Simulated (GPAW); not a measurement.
# Electron bands of CsPbBr₃

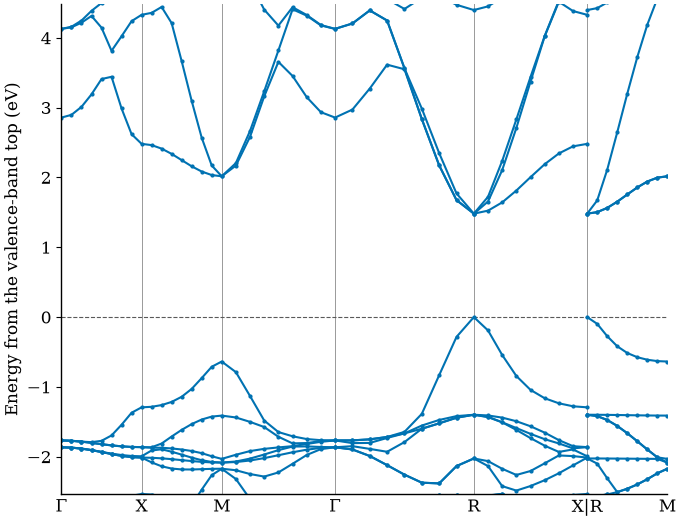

CsPbBr₃ in the cubic space group Pm3̄m, a = 5.949 Å. The bands below were taken from an LDA calculation by GPAW (a plane-wave cutoff of 450 eV). Dots are the computed points. Zero is the top of the valence band.

Both band edges lie at R on this path. The gap is 1.48 eV and direct on this path, to within 0.01 eV. LDA as a rule gives too small a gap, so the measured one is probably larger. No spin–orbit coupling is included, which for Pb changes the bands noticeably.

Wall times in the study that this comes from, which may hold more runs than are used here (GPAW, LDA, CsPbBr3, 5 atoms, cutoff 450 eV), all on 4 MPI ranks of Intel Xeon Platinum 8559C (Emerald Rapids), shared host:

| run | k-mesh | wall time |
| --- | --- | --- |
| SCF | 4×4×4 | 9.4 s |
| bands | – | 24 s |

Each time is that of one step. Some steps read the files of earlier runs, which need not all be listed here.
